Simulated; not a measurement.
**Run report: BH$_{2}$N, geometry relaxation (part 1 of 4)**

- system: BH$_{2}$N (28 atoms in the cell)
- method: DFT PBE, scalar-relativistic, plane waves, PAW, no spin polarisation

The structure derives from a Materials Project entry. It belongs to a series of runs on one base structure; here: wire along [0 0 1], 14 atoms a period, capped with H.

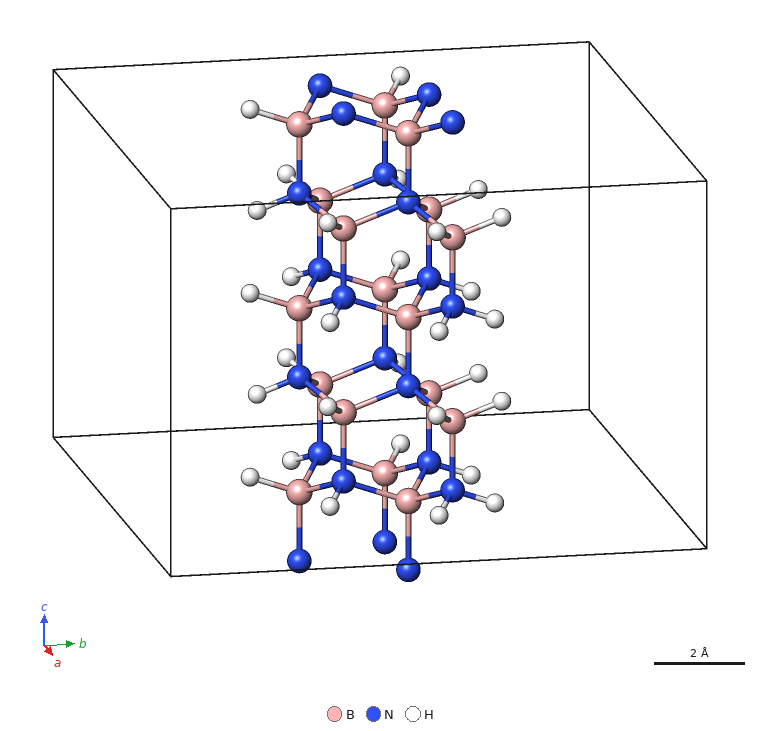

Fig. 1: The starting structure (ball-and-stick view of the 2 repeat of the cell, with the vacuum cut short, seen slightly off an axis; bonded neighbours outside the cell are drawn too). An atom can appear more than once, as a periodic image.

Input file:
```yaml
crystal:
  lattice:
    - [14.8, 0.0, 0.0]
    - [0.0, 14.5, 0.0]
    - [0.0, 0.0, 4.2245145343]
  atoms:
    - { symbol: B, position: [0.4568483092, 0.3982836203, 0.9998058547] }
    - { symbol: B, position: [0.3705449276, 0.5508581899, 0.9998058547] }
    - { symbol: B, position: [0.5431516908, 0.5508581899, 0.9998058547] }
    - { symbol: B, position: [0.3705449276, 0.4491418101, 0.4998058547] }
    - { symbol: B, position: [0.5431516908, 0.4491418101, 0.4998058547] }
    - { symbol: B, position: [0.4568483092, 0.6017163797, 0.4998058547] }
    - { symbol: B, position: [0.6294550724, 0.6017163797, 0.4998058547] }
    - { symbol: "N", position: [0.4568483092, 0.3982836203, 0.6251941453] }
    - { symbol: "N", position: [0.3705449276, 0.5508581899, 0.6251941453] }
    - { symbol: "N", position: [0.5431516908, 0.5508581899, 0.6251941453] }
    - { symbol: "N", position: [0.3705449276, 0.4491418101, 0.1251941453] }
    - { symbol: "N", position: [0.5431516908, 0.4491418101, 0.1251941453] }
    - { symbol: "N", position: [0.4568483092, 0.6017163797, 0.1251941453] }
    - { symbol: "N", position: [0.6294550724, 0.6017163797, 0.1251941453] }
    - { symbol: H, position: [0.4568483092, 0.3210450424, 0.0950197551] }
    - { symbol: H, position: [0.3050102469, 0.5894774788, 0.0950197551] }
    - { symbol: H, position: [0.3050102469, 0.4105225212, 0.5950197551] }
    - { symbol: H, position: [0.6086863715, 0.4105225212, 0.5950197551] }
    - { symbol: H, position: [0.4568483092, 0.6789549576, 0.5950197551] }
    - { symbol: H, position: [0.6949897531, 0.5630970908, 0.5950197551] }
    - { symbol: H, position: [0.6294550724, 0.6789549576, 0.5950197551] }
    - { symbol: H, position: [0.4568483092, 0.3320791249, 0.5435822307] }
    - { symbol: H, position: [0.3143723441, 0.5839604375, 0.5435822307] }
    - { symbol: H, position: [0.3143723441, 0.4160395625, 0.0435822307] }
    - { symbol: H, position: [0.5993242742, 0.4160395625, 0.0435822307] }
    - { symbol: H, position: [0.4568483092, 0.6679208751, 0.0435822307] }
    - { symbol: H, position: [0.6856276559, 0.5686141321, 0.0435822307] }
    - { symbol: H, position: [0.6294550724, 0.6679208751, 0.0435822307] }
basis:
  ecutwfc: 420
kpoints:
  mp_grid: { grid: [1, 1, 8] }
hamiltonian:
  xc: pbe
scf:
  occupations: { method: gaussian, width: 0.05 }
output:
  forces: true
  stress: true
  eigenvalues: true
  populations: true
  write_density: true
  write_potential: true
  elf: true
  volumetric_format: npy
relax:
  adjacent_minimum: "off"
  f_tol: 0.02
  max_steps: 45
  cell: { fix: [a, b, alpha, beta, gamma], stress_tol: 0.03 }
```

Machine: 4 threads of Intel Xeon @ 2.70GHz, 189 GiB of memory available, shared host.

Launch command:
```bash
dft run input.yaml --threads 4 --pin off --max-ram 11264MiB --backend cpu --events-out ev --progress --plain --runs-dir out
```

Log:
```
Engine: dft, x86_64-unknown-linux-gnu
Pseudopotentials: kind: paw
Pseudopotential: B, paw, valence charge 3, recommended cutoff 420 eV (normal), B.paw
Pseudopotential: N, paw, valence charge 5, recommended cutoff 420 eV (normal), N.paw
Pseudopotential: H, paw, valence charge 1, recommended cutoff 420 eV (normal), H.paw
Functional definition: PBE
  parameter kappa = 0.804
  parameter beta = 0.06672455060314922
  exchange = pbe_x(kappa = kappa, mu = beta*pi^2/3)
  correlation = pbe_c(beta = beta)
Crystal: 28 atoms, lattice volume = 906.581 Å³
Basis set: ecut = 420 eV, 17663 PW (Γ), exchange–correlation on 200×200×60 points (8 copies of the dense FFT grid, shifted against one another)
Bands: 63, of which v1, the nominal top of the filled ones, is band 35 counted from 1 (34 counted from 0)
Symmetry: 1 space group operations
Space group: P1 (ITA 1), of the structure as read, at distance tolerance 9.7e-5 Å
k-points: 5 of 8 (time reversal used)
Non-local potential: B, projectors of the file, l = 0: 2, l = 1: 2, l = 2: 1
Non-local potential: N, projectors of the file, l = 0: 2, l = 1: 2, l = 2: 1
Non-local potential: H, projectors of the file, l = 0: 2, l = 1: 1
PAW form: soft (Blöchl's): semilocal exchange-correlation on the pseudo side does not see the compensation charge
PAW one-centre angular grid: B, 110 points (default); XC on 64 Gauss nodes
PAW one-centre angular grid: N, 110 points (default); XC on 64 Gauss nodes
PAW one-centre angular grid: H, 110 points (default); XC on 64 Gauss nodes
Initial density: superposition of atomic densities (neutral atoms: chi_scale 0, normalization atom), corrected by the library's trained network
Initial wavefunctions: pseudopotential atomic-orbital guess
Functional: x = pbe(κ = 0.804, μ = 0.2195149727645171), c = pbe(β = 0.06672455060314922)
SCF iter   1: F=—  HF=-4016.232015 eV  |F-HF|=—  |Δ(HF+E_count)|=         —  Δρ=2.62e-3  dr2=1.03e-1  ethr=1.77e-3  ⟨swp⟩=9.8  Hψ=2069  notcnv=0  defer=69
preconditioner: auto → Resta (q_TF=auto, 1.780 Å⁻¹)  ε∞=1.5  [insulator: Δε(μ)=4.736 eV  Ē_g=14.601 eV  σ=0.050 eV  W_gap=1.00  n_scr=94 (ndim 8)  ℏωp=10.3 eV  f_vac=0.749  D(μ)=0.00/eV (n_scr^D=0)  ε∞_Penn≈1.5  vacuum switching on, ρ_ref=1.5e-2 e/Å³]
SCF iter   2: F=—  HF=-4016.215062 eV  |F-HF|=—  |Δ(HF+E_count)|=   1.70e-2  Δρ=1.22e-3  dr2=1.96e-2  ethr=1.47e-4  ⟨swp⟩=2.4  Hψ=476  notcnv=0  defer=104
SCF iter   3: F=—  HF=-4016.216361 eV  |F-HF|=—  |Δ(HF+E_count)|=   1.30e-3  Δρ=3.48e-4  dr2=9.72e-4  ethr=2.80e-5  ⟨swp⟩=3.4  Hψ=394  notcnv=0  defer=104
SCF iter   4: F=—  HF=-4016.216532 eV  |F-HF|=—  |Δ(HF+E_count)|=   1.72e-4  Δρ=1.22e-4  dr2=1.07e-4  ethr=1.39e-6  ⟨swp⟩=2.0  Hψ=416  notcnv=0  defer=104
SCF iter   5: F=—  HF=-4016.216551 eV  |F-HF|=—  |Δ(HF+E_count)|=   1.87e-5  Δρ=3.92e-5  dr2=1.38e-5  ethr=1.53e-7  ⟨swp⟩=2.0  Hψ=386  notcnv=0  defer=104
SCF iter   6: F=—  HF=-4016.216290 eV  |F-HF|=—  |Δ(HF+E_count)|=   2.61e-4  Δρ=6.94e-6  dr2=2.52e-7  ethr=1.97e-8  ⟨swp⟩=2.0  Hψ=486  notcnv=0  defer=104
iter 7 did not close the SCF: its close was put off until two iterations running show no level that it waits for move by more than its bar (scf_convergence_deferred on its scf_iter line)
SCF iter   7: F=-4016.216291 eV  HF=-4016.216291 eV  |F-HF|=2.29e-8  |Δ(HF+E_count)|=   5.33e-7  Δρ=1.92e-6  dr2=3.64e-8  ethr=1.43e-10  ⟨swp⟩=30.4  Hψ=3545  notcnv=0
iter 8 did not close the SCF: its close was put off until two iterations running show no level that it waits for move by more than its bar (scf_convergence_deferred on its scf_iter line)
SCF iter   8: F=-4016.216291 eV  HF=-4016.216291 eV  |F-HF|=1.52e-9  |Δ(HF+E_count)|=   3.64e-8  Δρ=5.57e-7  dr2=2.46e-9  ethr=5.20e-11  ⟨swp⟩=11.2  Hψ=2119  notcnv=0
SCF iter   9: F=-4016.216291 eV  HF=-4016.216291 eV  |F-HF|=1.86e-11  |Δ(HF+E_count)|=   2.40e-9  Δρ=1.83e-7  dr2=2.48e-10  ethr=3.52e-12  ⟨swp⟩=8.4  Hψ=1763  notcnv=0
SCF 1 converged in 9 iterations: F = -4016.216291 eV  dr2 = 2.48e-10
  greatest PAW one-centre occupation: 0.796 electrons in one spin orbital (limit 2), on the N atom at site 13 (counted from 0), in its partial waves of l = 0
relax step   1: F+E_penalty+E_count = -4016.21629082 eV  Δ(F+E_penalty+E_count) = +0.000e0 eV  max|allowed force component| = 1.069e0 eV/Å  Δτ_max = 0.0000 Å  P = +1.000 GPa  Ω = 906.581 Å³  fix = [a, b, alpha, beta, gamma]  reactions: a +0.531, b +0.492 GPa; alpha -0.010, beta -0.017, gamma -0.034 GPa/rad  (9 SCF iters, dr2 threshold 1.00e-7 eV, accepted)
Crystal: 28 atoms, lattice volume = 934.105 Å³
Basis set: ecut = 420 eV, 18243 PW (Γ), exchange–correlation on 200×200×60 points (8 copies of the dense FFT grid, shifted against one another)
Initial density: handed on by an earlier stage of this run
Initial wavefunctions: those handed on with the density
iter 1 solved again at ethr=6.73e-4 eV; its pass at ethr=3.10e-3 eV (dr2=4.71e-1 eV) is discarded
SCF iter   1: F=—  HF=-4016.796178 eV  |F-HF|=—  |Δ(HF+E_count)|=         —  Δρ=9.14e-3  dr2=4.78e-1  ethr=6.73e-4  ⟨swp⟩=4.4  Hψ=1483  notcnv=0
preconditioner: auto → Resta (q_TF=auto, 1.772 Å⁻¹)  ε∞=1.5  [insulator: Δε(μ)=4.641 eV  Ē_g=14.219 eV  σ=0.050 eV  W_gap=1.00  n_scr=94 (ndim 8)  ℏωp=10.2 eV  f_vac=0.762  D(μ)=0.00/eV (n_scr^D=0)  ε∞_Penn≈1.5  vacuum switching on, ρ_ref=1.5e-2 e/Å³]
SCF iter   2: F=—  HF=-4016.680137 eV  |F-HF|=—  |Δ(HF+E_count)|=   1.16e-1  Δρ=3.99e-3  dr2=6.87e-2  ethr=6.73e-4  ⟨swp⟩=3.8  Hψ=596  notcnv=0
SCF iter   3: F=—  HF=-4016.677185 eV  |F-HF|=—  |Δ(HF+E_count)|=   2.95e-3  Δρ=1.25e-3  dr2=1.01e-2  ethr=9.82e-5  ⟨swp⟩=4.0  Hψ=635  notcnv=0  defer=23
SCF iter   4: F=—  HF=-4016.675555 eV  |F-HF|=—  |Δ(HF+E_count)|=   1.63e-3  Δρ=3.53e-4  dr2=5.98e-4  ethr=1.45e-5  ⟨swp⟩=2.0  Hψ=469  notcnv=0  defer=23
SCF iter   5: F=—  HF=-4016.675535 eV  |F-HF|=—  |Δ(HF+E_count)|=   1.91e-5  Δρ=8.28e-5  dr2=5.13e-5  ethr=8.54e-7  ⟨swp⟩=2.0  Hψ=395  notcnv=0  defer=23
SCF iter   6: F=—  HF=-4016.675541 eV  |F-HF|=—  |Δ(HF+E_count)|=   5.59e-6  Δρ=2.55e-5  dr2=4.82e-6  ethr=7.33e-8  ⟨swp⟩=2.0  Hψ=408  notcnv=0  defer=23
SCF iter   7: F=-4016.675542 eV  HF=-4016.675542 eV  |F-HF|=9.51e-8  |Δ(HF+E_count)|=   8.93e-7  Δρ=7.43e-6  dr2=5.36e-7  ethr=4.00e-9  ⟨swp⟩=24.0  Hψ=3065  notcnv=0
SCF 2 converged in 7 iterations: F = -4016.675542 eV  dr2 = 5.36e-7
  greatest PAW one-centre occupation: 0.797 electrons in one spin orbital (limit 2), on the N atom at site 13 (counted from 0), in its partial waves of l = 0
relax step   2: F+E_penalty+E_count = -4016.67554184 eV  Δ(F+E_penalty+E_count) = -4.593e-1 eV  max|allowed force component| = 4.319e-1 eV/Å  Δτ_max = 0.1119 Å  P = +0.266 GPa  Ω = 934.105 Å³  energy of the carried Pulay correction = -2.269e-2 eV  fix = [a, b, alpha, beta, gamma]  reactions: a +0.457, b +0.434 GPa; alpha +0.018, beta +0.031, gamma -0.021 GPa/rad  (7 SCF iters, dr2 threshold 2.80e-6 eV, accepted)
Crystal: 28 atoms, lattice volume = 929.695 Å³
Basis set: ecut = 420 eV, 18139 PW (Γ), exchange–correlation on 200×200×60 points (8 copies of the dense FFT grid, shifted against one another)
iter 1 solved again at ethr=4.55e-5 eV; its pass at ethr=3.10e-3 eV (dr2=3.18e-2 eV) is discarded
SCF iter   1: F=—  HF=-4016.730130 eV  |F-HF|=—  |Δ(HF+E_count)|=         —  Δρ=2.26e-3  dr2=3.06e-2  ethr=4.55e-5  ⟨swp⟩=3.2  Hψ=1342  notcnv=0
preconditioner: auto → Resta (q_TF=auto, 1.773 Å⁻¹)  ε∞=1.5  [insulator: Δε(μ)=4.815 eV  Ē_g=14.376 eV  σ=0.050 eV  W_gap=1.00  n_scr=94 (ndim 8)  ℏωp=10.2 eV  f_vac=0.755  D(μ)=0.00/eV (n_scr^D=0)  ε∞_Penn≈1.5  vacuum switching on, ρ_ref=1.5e-2 e/Å³]
SCF iter   2: F=—  HF=-4016.723627 eV  |F-HF|=—  |Δ(HF+E_count)|=   6.50e-3  Δρ=8.87e-4  dr2=3.18e-3  ethr=4.37e-5  ⟨swp⟩=2.2  Hψ=552  notcnv=0
SCF iter   3: F=—  HF=-4016.723639 eV  |F-HF|=—  |Δ(HF+E_count)|=   1.23e-5  Δρ=3.56e-4  dr2=4.85e-4  ethr=4.55e-6  ⟨swp⟩=2.8  Hψ=481  notcnv=0
SCF iter   4: F=—  HF=-4016.723529 eV  |F-HF|=—  |Δ(HF+E_count)|=   1.10e-4  Δρ=7.88e-5  dr2=4.37e-5  ethr=6.93e-7  ⟨swp⟩=2.0  Hψ=460  notcnv=0
SCF iter   5: F=-4016.723526 eV  HF=-4016.723526 eV  |F-HF|=2.73e-7  |Δ(HF+E_count)|=   2.86e-6  Δρ=1.83e-5  dr2=2.40e-6  ethr=4.00e-9  ⟨swp⟩=20.0  Hψ=3029  notcnv=0
SCF 3 converged in 5 iterations: F = -4016.723526 eV  dr2 = 2.40e-6
relax step   3: F+E_penalty+E_count = -4016.72352601 eV  Δ(F+E_penalty+E_count) = -4.798e-2 eV  max|allowed force component| = 1.624e-1 eV/Å  Δτ_max = 0.0307 Å  P = +0.091 GPa  Ω = 929.695 Å³  energy of the carried Pulay correction = -1.910e-2 eV  fix = [a, b, alpha, beta, gamma]  reactions: a +0.102, b +0.082 GPa; alpha +0.014, beta +0.025, gamma -0.018 GPa/rad  (5 SCF iters, dr2 threshold 2.80e-6 eV, accepted)
Crystal: 28 atoms, lattice volume = 930.330 Å³
Basis set: ecut = 420 eV, 18163 PW (Γ), exchange–correlation on 200×200×60 points (8 copies of the dense FFT grid, shifted against one another)
iter 1 solved again at ethr=7.61e-6 eV; its pass at ethr=3.10e-3 eV (dr2=5.33e-3 eV) is discarded
SCF iter   1: F=—  HF=-4016.728631 eV  |F-HF|=—  |Δ(HF+E_count)|=         —  Δρ=9.24e-4  dr2=4.84e-3  ethr=7.61e-6  ⟨swp⟩=2.0  Hψ=1186  notcnv=0
preconditioner: auto → Resta (q_TF=auto, 1.773 Å⁻¹)  ε∞=1.5  [insulator: Δε(μ)=4.822 eV  Ē_g=14.366 eV  σ=0.050 eV  W_gap=1.00  n_scr=94 (ndim 8)  ℏωp=10.2 eV  f_vac=0.756  D(μ)=0.00/eV (n_scr^D=0)  ε∞_Penn≈1.5  vacuum switching on, ρ_ref=1.5e-2 e/Å³]
SCF iter   2: F=—  HF=-4016.727911 eV  |F-HF|=—  |Δ(HF+E_count)|=   7.20e-4  Δρ=4.02e-4  dr2=5.87e-4  ethr=6.92e-6  ⟨swp⟩=2.0  Hψ=466  notcnv=0
SCF iter   3: F=—  HF=-4016.727837 eV  |F-HF|=—  |Δ(HF+E_count)|=   7.38e-5  Δρ=1.68e-4  dr2=1.04e-4  ethr=8.38e-7  ⟨swp⟩=2.0  Hψ=421  notcnv=0
SCF iter   4: F=—  HF=-4016.727864 eV  |F-HF|=—  |Δ(HF+E_count)|=   2.67e-5  Δρ=3.06e-5  dr2=5.85e-6  ethr=1.48e-7  ⟨swp⟩=2.0  Hψ=480  notcnv=0
SCF iter   5: F=-4016.727864 eV  HF=-4016.727864 eV  |F-HF|=7.66e-8  |Δ(HF+E_count)|=   1.10e-7  Δρ=6.98e-6  dr2=3.31e-7  ethr=2.36e-9  ⟨swp⟩=20.6  Hψ=2764  notcnv=0
SCF 4 converged in 5 iterations: F = -4016.727864 eV  dr2 = 3.31e-7
relax step   4: F+E_penalty+E_count = -4016.72786395 eV  Δ(F+E_penalty+E_count) = -4.338e-3 eV  max|allowed force component| = 1.466e-1 eV/Å  Δτ_max = 0.0207 Å  P = -0.021 GPa  Ω = 930.330 Å³  energy of the carried Pulay correction = -1.962e-2 eV  fix = [a, b, alpha, beta, gamma]  reactions: a -0.023, b -0.037 GPa; alpha -0.008, beta -0.014, gamma -0.013 GPa/rad  (5 SCF iters, dr2 threshold 1.65e-6 eV, accepted)
Crystal: 28 atoms, lattice volume = 930.278 Å³
iter 1 solved again at ethr=6.56e-7 eV; its pass at ethr=3.10e-3 eV (dr2=4.59e-4 eV) is discarded
SCF iter   1: F=—  HF=-4016.728659 eV  |F-HF|=—  |Δ(HF+E_count)|=         —  Δρ=2.71e-4  dr2=4.32e-4  ethr=6.56e-7  ⟨swp⟩=2.0  Hψ=1028  notcnv=0
preconditioner: auto → Resta (q_TF=auto, 1.773 Å⁻¹)  ε∞=1.5  [insulator: Δε(μ)=4.839 eV  Ē_g=14.385 eV  σ=0.050 eV  W_gap=1.00  n_scr=94 (ndim 8)  ℏωp=10.2 eV  f_vac=0.756  D(μ)=0.00/eV (n_scr^D=0)  ε∞_Penn≈1.5  vacuum switching on, ρ_ref=1.5e-2 e/Å³]
SCF iter   2: F=—  HF=-4016.728711 eV  |F-HF|=—  |Δ(HF+E_count)|=   5.12e-5  Δρ=1.10e-4  dr2=5.42e-5  ethr=6.18e-7  ⟨swp⟩=2.0  Hψ=473  notcnv=0
SCF iter   3: F=—  HF=-4016.728704 eV  |F-HF|=—  |Δ(HF+E_count)|=   6.23e-6  Δρ=4.34e-5  dr2=8.44e-6  ethr=7.75e-8  ⟨swp⟩=2.0  Hψ=482  notcnv=0
SCF iter   4: F=-4016.728704 eV  HF=-4016.728704 eV  |F-HF|=1.83e-8  |Δ(HF+E_count)|=   3.25e-7  Δρ=8.33e-6  dr2=2.71e-7  ethr=1.92e-9  ⟨swp⟩=19.0  Hψ=2789  notcnv=0
SCF 5 converged in 4 iterations: F = -4016.728704 eV  dr2 = 2.71e-7
relax step   5: F+E_penalty+E_count = -4016.72870405 eV  Δ(F+E_penalty+E_count) = -8.401e-4 eV  max|allowed force component| = 1.233e-2 eV/Å  Δτ_max = 0.0044 Å  P = -0.011 GPa  Ω = 930.278 Å³  energy of the carried Pulay correction = -1.957e-2 eV  fix = [a, b, alpha, beta, gamma]  reactions: a -0.016, b -0.013 GPa; alpha +0.000, beta +0.001, gamma +0.002 GPa/rad  (4 SCF iters, dr2 threshold 1.34e-6 eV, accepted)
Initial wavefunctions: pseudopotential atomic-orbital guess (no wavefunctions were taken with the density)
iter 1 solved again at ethr=6.37e-7 eV; its pass at ethr=3.10e-3 eV (dr2=4.46e-4 eV) is discarded
SCF iter   1: F=—  HF=-4016.748034 eV  |F-HF|=—  |Δ(HF+E_count)|=         —  Δρ=1.38e-4  dr2=1.58e-5  ethr=6.37e-7  ⟨swp⟩=8.4  Hψ=3102  notcnv=0  defer=2
preconditioner: auto → Resta (q_TF=auto, 1.773 Å⁻¹)  ε∞=1.5  [insulator: Δε(μ)=4.818 eV  Ē_g=14.329 eV  σ=0.050 eV  W_gap=1.00  n_scr=94 (ndim 8)  ℏωp=10.2 eV  f_vac=0.756  D(μ)=0.00/eV (n_scr^D=0)  ε∞_Penn≈1.5  vacuum switching on, ρ_ref=1.5e-2 e/Å³]
SCF iter   2: F=—  HF=-4016.751773 eV  |F-HF|=—  |Δ(HF+E_count)|=   3.74e-3  Δρ=6.91e-5  dr2=4.04e-6  ethr=2.26e-8  ⟨swp⟩=2.0  Hψ=523  notcnv=0  defer=34
SCF iter   3: F=—  HF=-4016.753241 eV  |F-HF|=—  |Δ(HF+E_count)|=   1.47e-3  Δρ=1.76e-5  dr2=1.21e-6  ethr=5.77e-9  ⟨swp⟩=2.0  Hψ=409  notcnv=0  defer=34
SCF iter   4: F=—  HF=-4016.753400 eV  |F-HF|=—  |Δ(HF+E_count)|=   1.58e-4  Δρ=2.02e-6  dr2=2.09e-8  ethr=1.73e-9  ⟨swp⟩=2.0  Hψ=445  notcnv=0  defer=77
SCF iter   5: F=—  HF=-4016.753402 eV  |F-HF|=—  |Δ(HF+E_count)|=   2.02e-6  Δρ=7.46e-7  dr2=5.85e-9  ethr=2.99e-11  ⟨swp⟩=2.0  Hψ=375  notcnv=0  defer=77
SCF iter   6: F=—  HF=-4016.753402 eV  |F-HF|=—  |Δ(HF+E_count)|=   1.19e-8  Δρ=2.09e-7  dr2=3.45e-10  ethr=8.36e-12  ⟨swp⟩=2.0  Hψ=379  notcnv=0  defer=77
SCF iter   7: F=-4016.753402 eV  HF=-4016.753402 eV  |F-HF|=2.56e-9  |Δ(HF+E_count)|=   2.17e-8  Δρ=6.49e-8  dr2=2.95e-11  ethr=1.00e-12  ⟨swp⟩=24.2  Hψ=2950  notcnv=0
SCF 6 converged in 7 iterations: F = -4016.753402 eV  dr2 = 2.95e-11
relax step   6: F+E_penalty+E_count = -4016.75340161 eV  Δ(F+E_penalty+E_count) = -2.470e-2 eV  max|allowed force component| = 1.355e-2 eV/Å  Δτ_max = 0.0000 Å  P = +0.023 GPa  Ω = 930.278 Å³  fix = [a, b, alpha, beta, gamma]  reactions: a +0.000, b -0.002 GPa; alpha +0.000, beta +0.001, gamma -0.001 GPa/rad  stress off target by 6.98e-2 GPa on what of the cell is left free  SCF on the basis re-selected at this cell (its energy is not comparable with the rows above)  (7 SCF iters)
basis re-selected at this cell: Δ(F+E_penalty+E_count) = -2.470e-2 eV, ΔP = +0.033 GPa vs the last step (what re-selecting the basis moved, of the pressure what is left beyond the Pulay correction that the steps carried, after the strain that the cell walked since its last selection, with what the two solves' SCF thresholds leave and, on support functions, any second-order correction that the steps lacked; it is no measure of the basis error at this ecutwfc). This SCF's stress stands 6.98e-2 GPa from its target on what of the cell is left free (relax.cell.stress_tol is 3.00e-2 GPa) and its largest allowed force component is 1.36e-2 eV/Å (relax.f_tol is 2.00e-2 eV/Å): not within both, so this SCF does not close the relaxation
Crystal: 28 atoms, lattice volume = 931.137 Å³
Basis set: ecut = 420 eV, 18179 PW (Γ), exchange–correlation on 200×200×60 points (8 copies of the dense FFT grid, shifted against one another)
iter 1 solved again at ethr=1.53e-7 eV; its pass at ethr=3.10e-3 eV (dr2=1.07e-4 eV) is discarded
```

Run time: the PBE cell relaxation behind this (28 atoms in its input) took 2.1 min on 4 threads of Intel Xeon at 2.7 GHz. The machine was shared, and the program was a development build.
